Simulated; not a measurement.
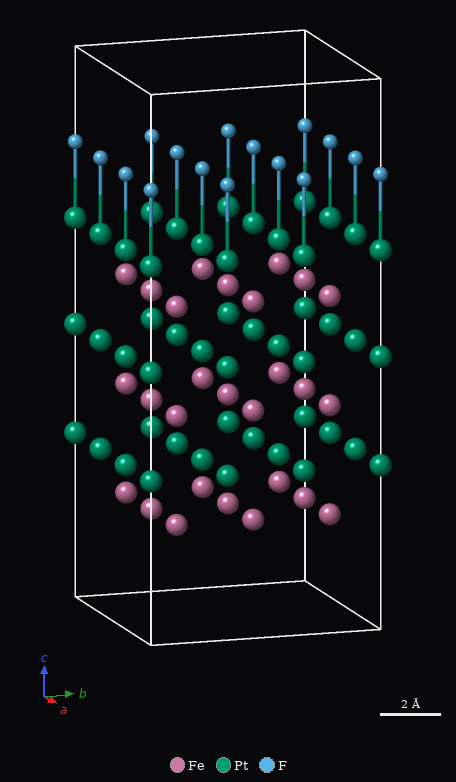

The structure as given in the input (ball-and-stick view of the 3 × 3 repeat of the cell, with the vacuum cut short, seen slightly off an axis). An atom can appear more than once, as a periodic image.

**Single-point calculation, with input and output: Fe3Pt3F (part 1 of 2)**

- system: Fe3Pt3F (slab, 7 atoms in the cell)
- method: DFT PBEsol, scalar-relativistic, plane waves, PAW, spin-polarised

The structure derives from an entry of the Crystallography Open Database. It belongs to a series of runs on one base structure; here: F lifted by +0.70 A from its best place. Figures and captions count atoms from 1; the log counts them from 0 in places.

### Output
```
Engine: dft, x86_64-unknown-linux-gnu
Pseudopotentials: kind: paw
Pseudopotential: Fe, paw, valence charge 16, recommended cutoff 420 eV (normal), Fe.paw
Pseudopotential: Pt, paw, valence charge 18, recommended cutoff 420 eV (normal), Pt.paw
Pseudopotential: F, paw, valence charge 7, recommended cutoff 420 eV (normal), F.paw
Functional definition: PBEsol
  exchange = pbesol_x
  correlation = pbesol_c
Crystal: 7 atoms, lattice volume = 204.245 Å³
Basis set: ecut = 420 eV, 4043 PW (Γ), exchange–correlation on 36×36×384 points (8 copies of the dense FFT grid, shifted against one another)
Bands: 73, of which v1, the nominal top of the filled ones, is band 55 counted from 1 (54 counted from 0)
Symmetry: 8 space group operations
k-points: 21 of 121
Non-local potential: Fe, projectors of the file, l = 0: 3, l = 1: 2, l = 2: 3, l = 3: 1
Non-local potential: Pt, projectors of the file, l = 0: 3, l = 1: 2, l = 2: 2, l = 3: 1
Non-local potential: F, projectors of the file, l = 0: 2, l = 1: 2, l = 2: 1
PAW form: soft (Blöchl's): semilocal exchange-correlation on the pseudo side does not see the compensation charge
PAW frozen core: Fe, regenerated for the run's functional, and the local potential with it (the file was generated under x = pbe(κ = 0.804, μ = 0.2195149727645171), c = pbe(β = 0.06672455060314922))
PAW frozen core: Pt, regenerated for the run's functional, and the local potential with it (the file was generated under x = pbe(κ = 0.804, μ = 0.2195149727645171), c = pbe(β = 0.06672455060314922))
PAW frozen core: F, regenerated for the run's functional, and the local potential with it (the file was generated under x = pbe(κ = 0.804, μ = 0.2195149727645171), c = pbe(β = 0.06672455060314922))
PAW one-centre angular grid: Fe, 590 points (default); XC on 64 Gauss nodes
PAW one-centre angular grid: Pt, 590 points (default); XC on 64 Gauss nodes
PAW one-centre angular grid: F, 110 points (default); XC on 64 Gauss nodes
Initial density: superposition of atomic densities (neutral atoms: chi_scale 0, normalization atom)
Starting moments: Σ|m| = 11.74 μB on 7 of 7 sites
Initial wavefunctions: pseudopotential atomic-orbital guess
Functional: x = pbesol(κ = 0.804, μ = 0.12345679012345678), c = pbesol(β = 0.046)
SCF iter   1: F=—  HF=-51295.102164 eV  |F-HF|=—  |Δ(HF+E_count)|=         —  Δρ=5.51e-2 (↑2.78e-2 ↓5.51e-2)  dr2=2.41e1  dr2_m=1.34e0  M=10.111 μB ∫|m|=10.316 μB  β_m=1.00  ethr=3.10e-3  p=-0.000 e·Å  D=-5.02e-6 V/Å  ΔV_dip=0.00 eV  dr2_dipole=1.20e1  V_vac-E_F(+/−)=6.49/6.49 eV  ⟨swp⟩=9.3  Hψ=14404  notcnv=0  defer=70
Mixer restart at iter 1: flushing history
efield: sawtooth ramp at fractional position 0.9887 (placed from the atoms, in the widest stretch of the axis that holds none; the zero of the levels goes with the place), width 0.0400; the density the first Hamiltonian is built on has a dipole p = -0.000 e·Å; the dipole correction subtracts the counter field D = -5.02e-6 V/Å, which shifts the + side's vacuum level by +0.00 eV against the − side's; the planar-averaged density in the ramp window peaks in size at 9.8e-6 e/Å³
preconditioner: auto → LDOS  [metal: Δε(μ)=0.005 eV  Ē_g=8.977 eV  σ=0.100 eV  W_gap=0.03  n_scr=50 (ndim 8)  ℏωp=20.3 eV  f_vac=0.502  D(μ)=8.30/eV (n_scr^D=76)]
spin=Collinear: LDOS preconditioning applied to the charge; magnetization (m = ρ↑ − ρ↓) channel mixes plain (no charge-response kernel on spin).
SCF iter   2: F=—  HF=-51294.207896 eV  |F-HF|=—  |Δ(HF+E_count)|=   8.94e-1  Δρ=2.36e-2 (↑1.45e-2 ↓2.36e-2)  dr2=4.81e0  dr2_m=2.65e-1  M=9.674 μB ∫|m|=10.620 μB  β_m=0.40  ethr=3.10e-3  p=-0.092 e·Å  D=-8.12e-2 V/Å  ΔV_dip=2.30 eV  dr2_dipole=2.41e0  V_vac-E_F(+/−)=8.23/5.93 eV  ⟨swp⟩=2.5  Hψ=5261  notcnv=0  defer=333
density mixer auto → msr1: a metal under ldos (density of states about μ 2.08 of a free-electron gas's, 50 screened modes)
SCF iter   3: F=—  HF=-51294.512839 eV  |F-HF|=—  |Δ(HF+E_count)|=   3.05e-1  Δρ=1.29e-2 (↑1.29e-2 ↓8.43e-3)  dr2=2.04e-1  dr2_m=1.28e-1  M=9.220 μB ∫|m|=10.903 μB  β_m=0.56  ethr=3.10e-3  p=-0.172 e·Å  D=-1.53e-1 V/Å  ΔV_dip=4.32 eV  dr2_dipole=1.38e-2  V_vac-E_F(+/−)=9.59/5.27 eV  ⟨swp⟩=2.5  Hψ=5072  notcnv=0  defer=333
SCF iter   4: F=—  HF=-51294.642194 eV  |F-HF|=—  |Δ(HF+E_count)|=   1.29e-1  Δρ=4.87e-3 (↑4.87e-3 ↓3.74e-3)  dr2=1.57e-1  dr2_m=2.25e-2  M=9.235 μB ∫|m|=10.785 μB  β_m=0.63  ethr=1.87e-4  p=-0.196 e·Å  D=-1.74e-1 V/Å  ΔV_dip=4.92 eV  dr2_dipole=8.43e-2  V_vac-E_F(+/−)=9.91/4.99 eV  ⟨swp⟩=2.6  Hψ=5462  notcnv=0  defer=340
SCF iter   5: F=—  HF=-51294.674565 eV  |F-HF|=—  |Δ(HF+E_count)|=   3.24e-2  Δρ=2.30e-3 (↑2.30e-3 ↓2.13e-3)  dr2=1.86e-2  dr2_m=7.61e-3  M=9.153 μB ∫|m|=10.737 μB  β_m=0.82  ethr=1.44e-4  p=-0.214 e·Å  D=-1.89e-1 V/Å  ΔV_dip=5.35 eV  dr2_dipole=1.36e-2  V_vac-E_F(+/−)=10.13/4.77 eV  ⟨swp⟩=2.1  Hψ=4394  notcnv=0  defer=340
SCF iter   6: F=—  HF=-51294.678067 eV  |F-HF|=—  |Δ(HF+E_count)|=   3.50e-3  Δρ=9.27e-4 (↑9.27e-4 ↓4.84e-4)  dr2=5.76e-3  dr2_m=4.36e-4  M=9.118 μB ∫|m|=10.732 μB  β_m=0.79  ethr=1.71e-5  p=-0.223 e·Å  D=-1.97e-1 V/Å  ΔV_dip=5.58 eV  dr2_dipole=2.12e-3  V_vac-E_F(+/−)=10.21/4.63 eV  ⟨swp⟩=2.0  Hψ=4914  notcnv=0  defer=340
SCF iter   7: F=—  HF=-51294.678274 eV  |F-HF|=—  |Δ(HF+E_count)|=   2.08e-4  Δρ=5.65e-4 (↑5.65e-4 ↓3.43e-4)  dr2=1.93e-3  dr2_m=8.23e-5  M=9.125 μB ∫|m|=10.728 μB  β_m=0.62  ethr=5.29e-6  p=-0.224 e·Å  D=-1.98e-1 V/Å  ΔV_dip=5.60 eV  dr2_dipole=1.98e-4  V_vac-E_F(+/−)=10.21/4.60 eV  ⟨swp⟩=2.9  Hψ=5463  notcnv=0  defer=338
SCF iter   8: F=—  HF=-51294.677856 eV  |F-HF|=—  |Δ(HF+E_count)|=   4.18e-4  Δρ=2.18e-4 (↑2.18e-4 ↓1.12e-4)  dr2=2.36e-4  dr2_m=4.39e-5  M=9.127 μB ∫|m|=10.726 μB  β_m=0.72  ethr=1.77e-6  p=-0.224 e·Å  D=-1.98e-1 V/Å  ΔV_dip=5.60 eV  dr2_dipole=7.14e-5  V_vac-E_F(+/−)=10.20/4.60 eV  ⟨swp⟩=2.8  Hψ=5072  notcnv=0  defer=334
SCF iter   9: F=—  HF=-51294.677886 eV  |F-HF|=—  |Δ(HF+E_count)|=   2.99e-5  Δρ=5.31e-5 (↑5.31e-5 ↓4.34e-5)  dr2=3.07e-5  dr2_m=6.75e-7  M=9.129 μB ∫|m|=10.726 μB  β_m=0.64  ethr=2.16e-7  p=-0.224 e·Å  D=-1.98e-1 V/Å  ΔV_dip=5.61 eV  dr2_dipole=2.60e-6  V_vac-E_F(+/−)=10.20/4.59 eV  ⟨swp⟩=2.2  Hψ=4266  notcnv=0  defer=334
SCF iter  10: F=—  HF=-51294.677884 eV  |F-HF|=—  |Δ(HF+E_count)|=   1.97e-6  Δρ=1.58e-5 (↑1.44e-5 ↓1.58e-5)  dr2=2.54e-6  dr2_m=2.78e-7  M=9.129 μB ∫|m|=10.726 μB  β_m=0.69  ethr=2.82e-8  p=-0.224 e·Å  D=-1.98e-1 V/Å  ΔV_dip=5.61 eV  dr2_dipole=9.80e-7  V_vac-E_F(+/−)=10.20/4.58 eV  ⟨swp⟩=2.5  Hψ=4743  notcnv=0  defer=334
SCF iter  11: F=—  HF=-51294.677885 eV  |F-HF|=—  |Δ(HF+E_count)|=   7.93e-7  Δρ=8.57e-6 (↑7.38e-6 ↓8.57e-6)  dr2=2.51e-7  dr2_m=6.51e-8  M=9.129 μB ∫|m|=10.726 μB  β_m=0.76  ethr=2.33e-9  p=-0.224 e·Å  D=-1.98e-1 V/Å  ΔV_dip=5.62 eV  dr2_dipole=5.79e-8  V_vac-E_F(+/−)=10.20/4.58 eV  ⟨swp⟩=2.7  Hψ=4874  notcnv=0  defer=334
SCF iter  12: F=—  HF=-51294.677885 eV  |F-HF|=—  |Δ(HF+E_count)|=   3.16e-7  Δρ=6.83e-6 (↑6.83e-6 ↓4.25e-6)  dr2=1.74e-7  dr2_m=1.66e-8  M=9.129 μB ∫|m|=10.725 μB  β_m=0.65  ethr=2.30e-10  p=-0.224 e·Å  D=-1.98e-1 V/Å  ΔV_dip=5.62 eV  dr2_dipole=2.61e-8  V_vac-E_F(+/−)=10.20/4.58 eV  ⟨swp⟩=2.7  Hψ=5514  notcnv=0  defer=334
SCF iter  13: F=—  HF=-51294.677885 eV  |F-HF|=—  |Δ(HF+E_count)|=   1.31e-8  Δρ=1.57e-6 (↑1.57e-6 ↓1.26e-6)  dr2=2.22e-8  dr2_m=2.20e-9  M=9.129 μB ∫|m|=10.725 μB  β_m=0.64  ethr=1.60e-10  p=-0.224 e·Å  D=-1.99e-1 V/Å  ΔV_dip=5.62 eV  dr2_dipole=1.45e-11  V_vac-E_F(+/−)=10.20/4.58 eV  ⟨swp⟩=2.8  Hψ=5425  notcnv=0  defer=334
SCF iter  14: F=-51294.677885 eV  HF=-51294.677885 eV  |F-HF|=1.16e-7  |Δ(HF+E_count)|=   1.77e-8  Δρ=1.57e-6 (↑1.57e-6 ↓9.25e-7)  dr2=7.71e-8  dr2_m=1.22e-9  M=9.129 μB ∫|m|=10.725 μB  ethr=2.04e-11  p=-0.224 e·Å  D=-1.99e-1 V/Å  ΔV_dip=5.62 eV  dr2_dipole=5.20e-8  V_vac-E_F(+/−)=10.20/4.58 eV  ⟨swp⟩=21.9  Hψ=28883  notcnv=0
SCF 1 converged in 14 iterations: F = -51294.677885 eV  dr2 = 7.71e-8
  greatest PAW one-centre occupation: 1.003 electrons in one spin orbital (limit 2), on the Fe atom at site 0 (counted from 0), in its partial waves of l = 1
```

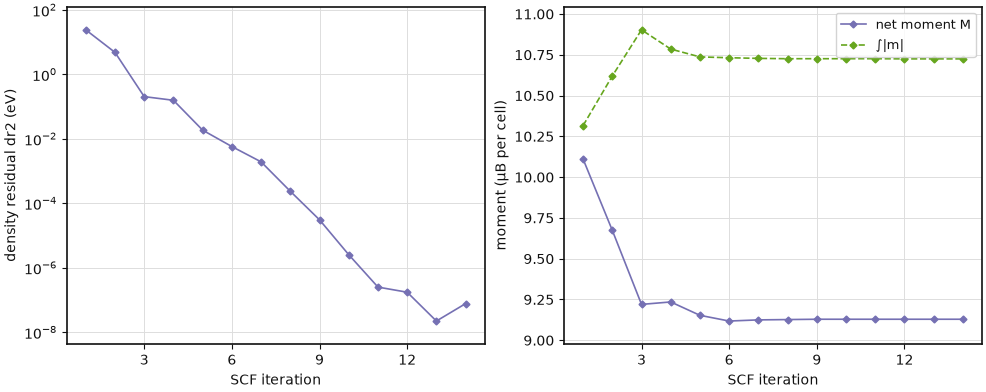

Convergence of the self-consistent field: density residual dr2 and magnetic moment against the SCF iteration. The residual comes down, with one marked jump up, by a factor of about 3, at step 14. The net moment goes from 10.1 to 9.1 μB per cell.

```
WARN: an SCF from ferrimagnetic starting moments (3.29, 0.40, -3.11, 0.39, 3.18, 0.37, 1.00 Bohr magnetons, atom by atom) was not made, by what the run has read of turns of its moments that order reads lower: the deck asks for what bars it, or types moments that do (magnetization.spin_polarized, in the input reference, names some of the keys), or the run goes by scf.lower_state_search: light, the default, which as a rule tries one only behind a close that has lost an order of both signs, or on which an open d or half-filled 4f shell of a PAW file has lost a moment that was set nearer to Hund's than to what is left; or, under a Hubbard U, one that names an f shell that the input leaves bare beside given moments, or a larger moment for a shell of low spin that is given one. standard, with a start from the atoms, tries one behind each close (in a relaxation, ahead of its steps or at their end). To set out from that order, type those moments (crystal.atoms[].spin; where shells were raised to Hund's moment, beside crystal.symmetry.detect: false) under scf.lower_state_search: light. The bands of the close that named these starting moments, or of the one ahead of a search that led to it (under cold or Methfessel-Paxton smearing those of the Gaussian ahead of it) read a cost of -42.63 meV for the turn to them, carried on from a small turn (-42.63 by the pairs of d shells alone)
WARN: The output density's exchange-correlation potential varies sharply where the density is thin. Do not read a vacuum level from v_tot or v_xc, or from such a field of the output density. On a cell that repeats whose density bears no net charge and no dipole along the vacuum's axis use v_es (v_loc + v_h of the components); under efield.dipole_correction with no amplitude use v_es + v_field, which holds any external_charges[].barrier, or the levels of the report's work_function block, which leave it out; under a non-zero efield.amplitude the vacuum is tilted and has no level; on a cell that repeats and bears such a dipole with no correction it is tilted too, and efield.dipole_correction with no amplitude gives each side of its ramp a level where efield: is served; in a cell that repeats whose density bears a net charge (total_charge, or a fill off its count) it is curved and has none; of a slab under crystal.periodic whose density bears no net charge use v_es, which has a level on each side, short of where the two are joined; of another it falls or rises all the way out and has none; of a slab beside external_charges read slab_vacuum_level instead, which it has where they leave it neutral. The grid or the basis barely resolves most such structure, and the values can differ between equally converged runs; as a rule a tighter scf.convergence.dr2_threshold does not remove it. Where the density itself ripples (under the LDA too) a higher basis.ecutwfc lessens it. The files hold the spikes' plane waves up to the density's cutoff. Files: v_tot_of_output_density and the like, and their columns of v_z.tsv (output.write_potential); v_xc_of_output_density and the like, and their columns of v_comp_z.tsv (output.write_potential_components). Measured: with its Gaussian average of σ = 0.25 Å subtracted twice, the exchange-correlation potential is over 0.1 eV at 287 of the grid points where the equally averaged density (valence and model cores) is under 1e-3 e/Å³, and 0.530 eV at the most among them, at an averaged density of 2.1e-8 e/Å³. The input density's (outcome.potential() and, of a run that writes arrays, v_tot and v_xc) is over 0.1 eV, so measured, at 113 points of its own thin density, 0.381 eV at the most. See output.write_potential in the manual, Limitations
SCF converged after 14 iterations
Magnetization: 9.1291 μB (59.0646 up, 49.9354 down)
Absolute magnetization: 10.7278 μB (∫|ρ↑−ρ↓|, with the PAW one-centre terms)
Spin contamination: 0.8333 ħ² per cell (⟨S²⟩ above its minimum at these occupations)
Per-site moments (μB) at R_I (Å): [(3.007964616116368, 1.0963485799390476), (0.365979316056034, 1.0963485791228864), (2.8515678461872134, 1.0926462350644495), (0.3519358259645613, 1.0926462350644495), (2.863135818515594, 1.0646886308523538), (0.3094866539802599, 1.0646886308523538), (-0.5797240688558153, 1.0702147076231214)]
Free energy (F): -51294.677885 eV
Harris-Foulkes:  -51294.677885 eV  (|F-HF|=1.16e-7)
Internal energy: -51294.645215 eV  (E = F + TS)
E sigma→0 (E₀):  -51294.661550 eV
Entropy (-TS):   -0.032670 eV (-4.667 meV/atom)
Fermi energy:    4.168459 eV
Dipole field:    D = -0.198210 V/Å  (p = -0.223726 e·Å, saw-weighted, corrected)
Work function:   Φ+ = 10.1943 eV   Φ− = 4.5864 eV
Levels:          The Fermi level and band energies are counted from a zero that moves with the ramp; work functions are not
--- Per-component energies (eV) ---
  E_band       = -2779.701693
  E_kinetic    = 3152.663633
  E_local      = -240099.172757  (includes V_loc(G=0)·N_el)
  E_nonlocal   = 1355.419494
  E_hartree    = 118060.252809
  E_xc         = -1203.673485
  E_vxc        = -1453.025170  (∫ρ·V_xc dr)
  E_paw        = -32152.516896  (= ΣΔE_a)
  E_vpaw       = -1839.794430  (= ΣTr[D̂ρ^β])
  E_aug_tail   = 0.005048  (compensation charges beyond the density's cutoff)
  E_efield     = 0.022172  (sawtooth field / dipole correction)
  E_vefield    = -16.247307  (∫n·V_field dr)
  E_ewald      = 99590.913775
  E_core_change = 1.440991  (= ΣΔE_core)
  E_smearing   = -0.032670  (= −TS)
  E_closure    = 0.000000  (closes the sum)
  Σ components = -51294.677885   (vs F -51294.677885, Δ=0.00e0)
--- Forces (eV/Å), atoms counted from 1 ---
  atom   1  Fe     0.00000000    -0.00000000     0.28210379
  atom   2  Pt    -0.00000000    -0.00000000    -0.29152515
  atom   3  Fe     0.00000000     0.00000000     0.02129191
  atom   4  Pt    -0.00000000    -0.00000000    -0.05428510
  atom   5  Fe     0.00000000    -0.00000000     0.10353925
  atom   6  Pt     0.00000000     0.00000000     1.68156022
  atom   7  F     -0.00000000    -0.00000000    -1.74263984
  max |Σ_I F_I| component: 4.51e-5 eV/Å
```

Cost: the PBEsol single point behind this (7 atoms in its input) took 20 s of wall time on 4 threads of Intel Xeon 6975P-C (Granite Rapids), with a peak memory of 0.98 GiB. Command: `dft run input.yaml --threads 4 --pin off --max-ram 10240MiB --backend cpu --events-out ev --progress --plain --runs-dir out`. The host was shared, and the program was a development build.
